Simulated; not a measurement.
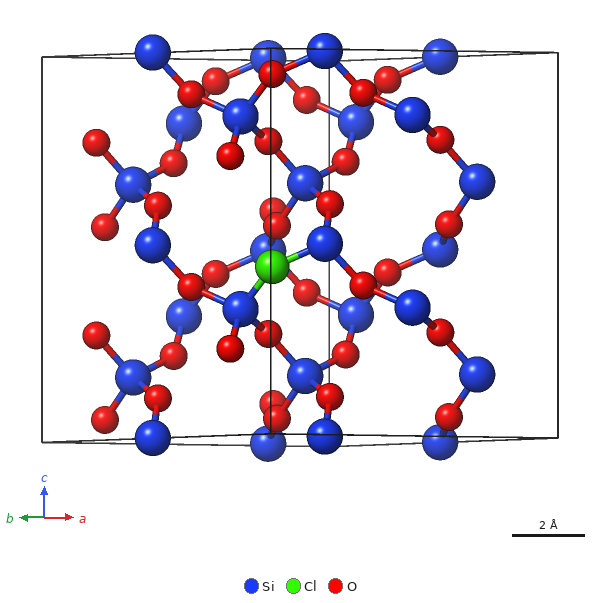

Figure 1. The structure as given in the input (ball-and-stick view of the cell of the calculation, seen at an oblique angle). An atom can appear more than once, as a periodic image.

# Field-gradient calculation, with input and output: Si$_{18}$ClO$_{35}$ (part 1 of 3)

System: Si$_{18}$ClO$_{35}$ (defect cell, 54 atoms in the cell).
Method: DFT, PBE, plane-wave PAW, default files, scalar-relativistic, spin-polarised.

The structure derives from an entry of the Crystallography Open Database. It belongs to a series of runs on one base structure; here: Cl on a O site, charge +0, host positions.

**Input file**
```yaml
crystal:
  lattice:
    - [7.3737, 4.2572076799, 0.0]
    - [-7.3737, 4.2572076799, 0.0]
    - [0.0, 0.0, 10.8182]
  atoms:
    - { symbol: Si, position: [0.1767666667, 0.8232333333, 0.1666666666] }
    - { symbol: Si, position: [0.1767666667, 0.8232333333, 0.6666666666] }
    - { symbol: Si, position: [0.5101, 0.4899, 0.1666666666] }
    - { symbol: Si, position: [0.5101, 0.4899, 0.6666666666] }
    - { symbol: Si, position: [0.8434333333, 0.1565666667, 0.1666666666] }
    - { symbol: Si, position: [0.8434333333, 0.1565666667, 0.6666666666] }
    - { symbol: Si, position: [0.1767666667, 0.3535333333, 0.3333333334] }
    - { symbol: Si, position: [0.1767666667, 0.3535333333, 0.8333333334] }
    - { symbol: Si, position: [0.5101, 0.0202, 0.3333333334] }
    - { symbol: Si, position: [0.5101, 0.0202, 0.8333333334] }
    - { symbol: Si, position: [0.8434333333, 0.6868666667, 0.3333333334] }
    - { symbol: Si, position: [0.8434333333, 0.6868666667, 0.8333333334] }
    - { symbol: Si, position: [0.3131333333, 0.1565666667, 0.0] }
    - { symbol: Si, position: [0.3131333333, 0.1565666667, 0.5] }
    - { symbol: Si, position: [0.6464666667, 0.8232333333, 0.0] }
    - { symbol: Si, position: [0.6464666667, 0.8232333333, 0.5] }
    - { symbol: Si, position: [0.9798, 0.4899, 0.0] }
    - { symbol: Si, position: [0.9798, 0.4899, 0.5] }
    - { symbol: Cl, position: [0.1868, 0.2274, 0.4405], spin: 1.0 }
    - { symbol: O, position: [0.1868, 0.2274, 0.9405] }
    - { symbol: O, position: [0.5201333333, 0.8940666667, 0.4405] }
    - { symbol: O, position: [0.5201333333, 0.8940666667, 0.9405] }
    - { symbol: O, position: [0.8534666667, 0.5607333333, 0.4405] }
    - { symbol: O, position: [0.8534666667, 0.5607333333, 0.9405] }
    - { symbol: O, position: [0.4392666667, 0.2927333333, 0.1071666666] }
    - { symbol: O, position: [0.4392666667, 0.2927333333, 0.6071666666] }
    - { symbol: O, position: [0.7726, 0.9594, 0.1071666666] }
    - { symbol: O, position: [0.7726, 0.9594, 0.6071666666] }
    - { symbol: O, position: [0.1059333333, 0.6260666667, 0.1071666666] }
    - { symbol: O, position: [0.1059333333, 0.6260666667, 0.6071666666] }
    - { symbol: O, position: [0.3739333333, 0.4798666667, 0.2738333334] }
    - { symbol: O, position: [0.3739333333, 0.4798666667, 0.7738333334] }
    - { symbol: O, position: [0.7072666667, 0.1465333333, 0.2738333334] }
    - { symbol: O, position: [0.7072666667, 0.1465333333, 0.7738333334] }
    - { symbol: O, position: [0.0406, 0.8132, 0.2738333334] }
    - { symbol: O, position: [0.0406, 0.8132, 0.7738333334] }
    - { symbol: O, position: [0.1868, 0.9594, 0.0595] }
    - { symbol: O, position: [0.1868, 0.9594, 0.5595] }
    - { symbol: O, position: [0.5201333333, 0.6260666667, 0.0595] }
    - { symbol: O, position: [0.5201333333, 0.6260666667, 0.5595] }
    - { symbol: O, position: [0.8534666667, 0.2927333333, 0.0595] }
    - { symbol: O, position: [0.8534666667, 0.2927333333, 0.5595] }
    - { symbol: O, position: [0.4392666667, 0.1465333333, 0.3928333334] }
    - { symbol: O, position: [0.4392666667, 0.1465333333, 0.8928333334] }
    - { symbol: O, position: [0.7726, 0.8132, 0.3928333334] }
    - { symbol: O, position: [0.7726, 0.8132, 0.8928333334] }
    - { symbol: O, position: [0.1059333333, 0.4798666667, 0.3928333334] }
    - { symbol: O, position: [0.1059333333, 0.4798666667, 0.8928333334] }
    - { symbol: O, position: [0.3739333333, 0.8940666667, 0.2261666666] }
    - { symbol: O, position: [0.3739333333, 0.8940666667, 0.7261666666] }
    - { symbol: O, position: [0.7072666667, 0.5607333333, 0.2261666666] }
    - { symbol: O, position: [0.7072666667, 0.5607333333, 0.7261666666] }
    - { symbol: O, position: [0.0406, 0.2274, 0.2261666666] }
    - { symbol: O, position: [0.0406, 0.2274, 0.7261666666] }
magnetization:
  spin_polarized: true
kpoints:
  mp_grid: { grid: [3, 3, 2] }
scf:
  occupations: { method: fermi_dirac, width: 0.01 }
hamiltonian:
  xc: pbe
  pseudopotentials: { kind: paw }
output:
  forces: true
  stress: true
  populations: true
  efg:
    quadrupole_moments_barn: { Cl: -0.08112, O: -0.02558 }
    contact_densities: true
```

Launch command:
```bash
dft run input.yaml --threads 4 --pin off --max-ram 8192MiB --backend cpu --events-out ev --progress --plain --runs-dir out
```

**Log**
```
Engine: dft, aarch64-unknown-linux-gnu
Pseudopotentials: kind: paw
Pseudopotential: Si, paw, valence charge 4, recommended cutoff 420 eV (normal), Si.paw
Pseudopotential: Cl, paw, valence charge 7, recommended cutoff 420 eV (normal), Cl.paw
Pseudopotential: O, paw, valence charge 6, recommended cutoff 420 eV (normal), O.paw
Functional definition: PBE
  parameter kappa = 0.804
  parameter beta = 0.06672455060314922
  exchange = pbe_x(kappa = kappa, mu = beta*pi^2/3)
  correlation = pbe_c(beta = beta)
Crystal: 54 atoms, lattice volume = 679.196 Å³
Basis set: ecut = 420 eV, 13303 PW (Γ), exchange–correlation on 120×120×150 points (8 copies of the dense FFT grid, shifted against one another)
Bands: 199, of which v1, the nominal top of the filled ones, is band 145 counted from 1 (144 counted from 0)
Symmetry: 1 space group operations
Space group: P1 (ITA 1), of the structure as read, at distance tolerance 8.8e-5 Å
Magnetic group: BNS 1.1 (UNI 1), of the structure as read, at distance tolerance 8.8e-5 Å
k-points: 10 of 18 (time reversal used)
Non-local potential: Si, projectors of the file, l = 0: 2, l = 1: 2, l = 2: 2
Non-local potential: Cl, projectors of the file, l = 0: 2, l = 1: 2, l = 2: 2
Non-local potential: O, projectors of the file, l = 0: 2, l = 1: 2, l = 2: 1
PAW form: soft (Blöchl's): semilocal exchange-correlation on the pseudo side does not see the compensation charge
PAW one-centre angular grid: Si, 110 points (default); XC on 64 Gauss nodes
PAW one-centre angular grid: Cl, 110 points (default); XC on 64 Gauss nodes
PAW one-centre angular grid: O, 110 points (default); XC on 64 Gauss nodes
Initial density: superposition of atomic densities (chi_scale 0.1, normalization cell, long waves kept (reshape's long-wave potential 0.26 eV rms))
Starting moments: Σ|m| = 1 μB on 1 of 54 sites
Initial wavefunctions: pseudopotential atomic-orbital guess
Functional: x = pbe(κ = 0.804, μ = 0.2195149727645171), c = pbe(β = 0.06672455060314922)
SCF iter   1: F=—  HF=-32461.299065 eV  |F-HF|=—  |Δ(HF+E_count)|=         —  Δρ=6.55e-2 (↑6.55e-2 ↓6.54e-2)  dr2=1.05e2  dr2_m=1.57e-1  M=1.000 μB ∫|m|=1.001 μB  β_m=0.30  ethr=3.10e-3  ⟨swp⟩=7.5  Hψ=20324  notcnv=0  defer=263
preconditioner: auto → Kerker (q_TF=auto, 2.366 Å⁻¹)  [metal: Δε(μ)=0.010 eV  Ē_g=14.341 eV  σ=0.010 eV  W_gap=0.25  n_scr=158 (ndim 8)  ℏωp=21.0 eV  f_vac=0.003  D(μ)=29.19/eV (n_scr^D=236)]
spin=Collinear: Kerker preconditioning applied to the charge; magnetization (m = ρ↑ − ρ↓) channel mixes plain (no charge-response kernel on spin).
SCF iter   2: F=—  HF=-32438.863349 eV  |F-HF|=—  |Δ(HF+E_count)|=    2.24e1  Δρ=3.59e-2 (↑3.59e-2 ↓3.58e-2)  dr2=3.38e1  dr2_m=1.16e-1  M=1.000 μB ∫|m|=1.008 μB  β_m=0.30  ethr=3.10e-3  ⟨swp⟩=2.9  Hψ=7453  notcnv=0  defer=974
preconditioner: auto → Resta (q_TF=auto, 2.366 Å⁻¹)  ε∞=3.3  [insulator: Δε(μ)=0.055 eV  Ē_g=13.738 eV  σ=0.010 eV  W_gap=0.88  n_scr=158 (ndim 8)  ℏωp=21.0 eV  f_vac=0.001  D(μ)=4.72/eV (n_scr^D=20)  ε∞_Penn≈3.3]
spin=Collinear: Resta preconditioning applied to the charge; magnetization (m = ρ↑ − ρ↓) channel mixes plain (no charge-response kernel on spin).
SCF iter   3: F=—  HF=-32430.442239 eV  |F-HF|=—  |Δ(HF+E_count)|=    8.42e0  Δρ=1.71e-2 (↑1.68e-2 ↓1.71e-2)  dr2=3.73e0  dr2_m=6.00e-2  M=0.889 μB ∫|m|=0.940 μB  β_m=0.30  ethr=3.10e-3  ⟨swp⟩=3.1  Hψ=7044  notcnv=0  defer=973
SCF iter   4: F=—  HF=-32430.244820 eV  |F-HF|=—  |Δ(HF+E_count)|=   1.97e-1  Δρ=4.15e-3 (↑4.15e-3 ↓3.83e-3)  dr2=3.64e-1  dr2_m=3.47e-2  M=0.836 μB ∫|m|=0.851 μB  β_m=0.30  ethr=1.29e-3  ⟨swp⟩=3.0  Hψ=6320  notcnv=0  defer=973
SCF iter   5: F=—  HF=-32430.328885 eV  |F-HF|=—  |Δ(HF+E_count)|=   8.41e-2  Δρ=2.52e-3 (↑2.52e-3 ↓2.32e-3)  dr2=6.86e-2  dr2_m=1.90e-2  M=0.889 μB ∫|m|=0.918 μB  β_m=0.30  ethr=1.26e-4  ⟨swp⟩=3.2  Hψ=5429  notcnv=0  defer=969
SCF iter   6: F=—  HF=-32430.384768 eV  |F-HF|=—  |Δ(HF+E_count)|=   5.59e-2  Δρ=1.96e-3 (↑1.96e-3 ↓1.79e-3)  dr2=3.32e-2  dr2_m=1.08e-2  M=0.889 μB ∫|m|=0.922 μB  β_m=0.30  ethr=2.37e-5  ⟨swp⟩=2.7  Hψ=4266  notcnv=0  defer=969
SCF iter   7: F=—  HF=-32430.434151 eV  |F-HF|=—  |Δ(HF+E_count)|=   4.94e-2  Δρ=1.03e-3 (↑1.03e-3 ↓1.03e-3)  dr2=2.24e-3  dr2_m=6.08e-3  M=0.889 μB ∫|m|=0.927 μB  β_m=0.30  ethr=1.15e-5  ⟨swp⟩=3.9  Hψ=6167  notcnv=0  defer=969
Mixer restart at iter 7: flushing history
spin-set hold released at iteration 7 (site moments contracting): the magnetisation degrees of freedom join the quasi-Newton model from the next iteration; the mixer history was flushed
SCF iter   8: F=—  HF=-32430.439394 eV  |F-HF|=—  |Δ(HF+E_count)|=   5.24e-3  Δρ=7.89e-4 (↑7.89e-4 ↓7.60e-4)  dr2=1.21e-3  dr2_m=3.46e-3  M=0.889 μB ∫|m|=0.932 μB  β_m=0.65  ethr=7.75e-7  ⟨swp⟩=2.6  Hψ=6144  notcnv=0  defer=969
SCF iter   9: F=—  HF=-32430.446972 eV  |F-HF|=—  |Δ(HF+E_count)|=   7.58e-3  Δρ=1.50e-4 (↑1.50e-4 ↓7.20e-5)  dr2=1.88e-4  dr2_m=3.96e-5  M=0.889 μB ∫|m|=0.945 μB  β_m=0.76  ethr=4.20e-7  ⟨swp⟩=3.1  Hψ=9035  notcnv=0  defer=969
SCF iter  10: F=—  HF=-32430.447111 eV  |F-HF|=—  |Δ(HF+E_count)|=   1.39e-4  Δρ=8.45e-5 (↑8.45e-5 ↓4.94e-5)  dr2=8.13e-5  dr2_m=8.73e-6  M=0.889 μB ∫|m|=0.946 μB  β_m=0.79  ethr=6.50e-8  ⟨swp⟩=2.5  Hψ=5947  notcnv=0  defer=969
SCF iter  11: F=—  HF=-32430.445871 eV  |F-HF|=—  |Δ(HF+E_count)|=   1.24e-3  Δρ=3.55e-5 (↑3.55e-5 ↓1.15e-5)  dr2=1.02e-5  dr2_m=1.97e-6  M=0.889 μB ∫|m|=0.946 μB  β_m=0.89  ethr=2.81e-8  ⟨swp⟩=2.0  Hψ=6823  notcnv=0  defer=969
SCF iter  12: F=—  HF=-32430.445874 eV  |F-HF|=—  |Δ(HF+E_count)|=   3.31e-6  Δρ=1.02e-5 (↑1.02e-5 ↓8.59e-6)  dr2=1.72e-6  dr2_m=9.30e-8  M=0.889 μB ∫|m|=0.946 μB  β_m=0.90  ethr=3.53e-9  ⟨swp⟩=3.0  Hψ=6486  notcnv=0  defer=969
SCF iter  13: F=—  HF=-32430.445874 eV  |F-HF|=—  |Δ(HF+E_count)|=   1.24e-7  Δρ=6.20e-6 (↑6.20e-6 ↓5.70e-6)  dr2=6.83e-7  dr2_m=9.20e-9  M=0.889 μB ∫|m|=0.946 μB  β_m=0.81  ethr=5.93e-10  ⟨swp⟩=2.0  Hψ=5903  notcnv=0  defer=969
SCF iter  14: F=—  HF=-32430.445874 eV  |F-HF|=—  |Δ(HF+E_count)|=   4.81e-8  Δρ=1.57e-6 (↑1.57e-6 ↓1.24e-6)  dr2=4.94e-8  dr2_m=1.79e-9  M=0.889 μB ∫|m|=0.946 μB  β_m=0.91  ethr=3.46e-11  ⟨swp⟩=14.6  Hψ=26292  notcnv=0
SCF iter  15: F=-32430.445874 eV  HF=-32430.445874 eV  |F-HF|=2.26e-9  |Δ(HF+E_count)|=   2.24e-8  Δρ=6.27e-7 (↑6.27e-7 ↓5.54e-7)  dr2=7.10e-9  dr2_m=1.38e-10  M=0.889 μB ∫|m|=0.946 μB  ethr=1.71e-11  ⟨swp⟩=4.0  Hψ=10947  notcnv=0
SCF 1 converged in 15 iterations: F = -32430.445874 eV  dr2 = 7.10e-9
  greatest PAW one-centre occupation: 0.951 electrons in one spin orbital (limit 2), on the Cl atom at site 18 (counted from 0), in its partial waves of l = 0
```

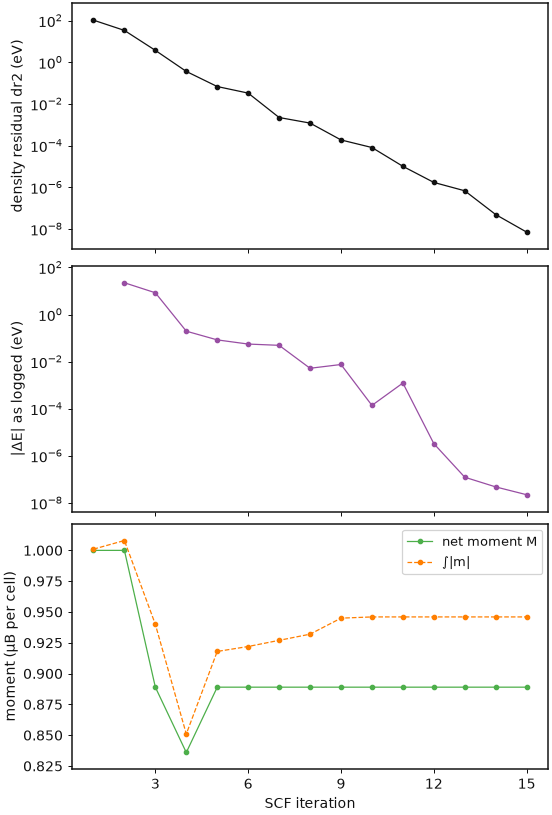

Figure 2. Convergence of the self-consistent field: density residual dr2, size of the energy change and magnetic moment against the SCF iteration. The residual falls at every step. The net moment goes from 1.0 to 0.9 μB per cell.

```
SCF converged after 15 iterations
Magnetization: 0.8889 μB (144.9444 up, 144.0556 down)
Absolute magnetization: 0.9413 μB (∫|ρ↑−ρ↓|, with the PAW one-centre terms)
Spin contamination: 0.0017 ħ² per cell (⟨S²⟩ above its minimum at these occupations)
Per-site moments (μB) at R_I (Å): [(7.509795895382413e-5, 0.6630643525170683), (0.0012864306498110356, 0.6630643525170683), (0.001228015716062314, 0.6630643528696104), (0.00045181970566995645, 0.6630643528696104), (0.001179501435429, 0.6630643528696103), (-9.267258324987828e-6, 0.6630643528696103), (0.03651537233379842, 0.6630643526194753), (5.822750294898365e-5, 0.6630643526194753), (0.0033763325440611465, 0.6630643525704625), (0.00010963999472003701, 0.6630643525704625), (0.00010838723858279171, 0.6630643525704627), (3.750174890060066e-5, 0.6630643525704627), (2.0272102500402306e-5, 0.6630643525704621), (0.03820564519158275, 0.6630643525704621), (0.00011775802579936077, 0.6630643526194754), (0.0002154052805504002, 0.6630643526194754), (4.5841466541035334e-5, 0.6630643525704618), (0.00024031175272065883, 0.6630643525704618), (0.06510184092295511, 0.6630643525704621), (0.00013134992625727003, 0.6630643525704621), (0.0009796136362730135, 0.6630643531206698), (0.00014870324937397972, 0.6630643531206698), (0.00018486973043790563, 0.6630643525704618), (7.238320525712437e-5, 0.6630643525704618), (7.181143782716128e-5, 0.6630643528696104), (0.006419709848655034, 0.6630643528696104), (8.281481098608978e-5, 0.6630643528696103), (0.0006317827588703226, 0.6630643528696103), (0.00015944646523770564, 0.6630643525170684), (0.0013393638479468914, 0.6630643525170684), (0.013775988398910356, 0.6630643526194753), (0.00016549216560910905, 0.6630643526194753), (0.0010554215716465183, 0.6630643528171407), (0.000111568506666101, 0.6630643528171407), (0.00029021734430209985, 0.6630643528171404), (5.1340699356855684e-5, 0.6630643528171404), (9.144688657973646e-5, 0.6630643528171406), (0.010080927154957139, 0.6630643528171406), (0.0011484827779899734, 0.6630643526194754), (0.00013180589968596172, 0.6630643526194754), (-7.298742851065799e-5, 0.6630643528171406), (0.0018718585562448506, 0.6630643528171406), (0.013060682092870219, 0.6630643525704625), (9.308965049383992e-5, 0.6630643525704625), (0.0007076166308002314, 0.6630643525704627), (0.00017573879825777376, 0.6630643525704627), (0.010604579975468719, 0.6630643531206698), (0.00012167483724606278, 0.6630643531206698), (0.0004687927901964931, 0.6630643525170683), (0.00043777378112969204, 0.6630643525170683), (0.000533764810214599, 0.663064352869611), (8.965503812873329e-5, 0.663064352869611), (0.005335224937420827, 0.6630643528696105), (0.0015949535681503116, 0.6630643528696105)]
Free energy (F): -32430.445874 eV
Harris-Foulkes:  -32430.445874 eV  (|F-HF|=2.26e-9)
Internal energy: -32430.442852 eV  (E = F + TS)
E sigma→0 (E₀):  -32430.444363 eV
Entropy (-TS):   -0.003023 eV (-0.056 meV/atom)
Fermi energy:    9.074263 eV
--- Per-component energies (eV) ---
  E_band       = -1185.398502
  E_kinetic    = 7283.685861
  E_local      = -17539.057537  (includes V_loc(G=0)·N_el)
  E_nonlocal   = 2160.150417
  E_hartree    = 6285.347877
  E_xc         = -3725.860018
  E_vxc        = -4315.942094  (∫ρ·V_xc dr)
  E_paw        = -15468.967461  (= ΣΔE_a)
  E_vpaw       = -1345.025180  (= ΣTr[D̂ρ^β])
  E_aug_tail   = 0.091335  (compensation charges beyond the density's cutoff)
  E_ewald      = -11425.833325
  E_smearing   = -0.003023  (= −TS)
  E_closure    = -0.000000  (closes the sum)
  Σ components = -32430.445874   (vs F -32430.445874, Δ=0.00e0)
```

Time and hardware: the run behind this (54 atoms in its input) took 5.7 min of wall time on 4 threads of Arm Neoverse N1, with a peak memory of 3.8 GiB. The machine was shared, so the time is rough. The program was a development build.
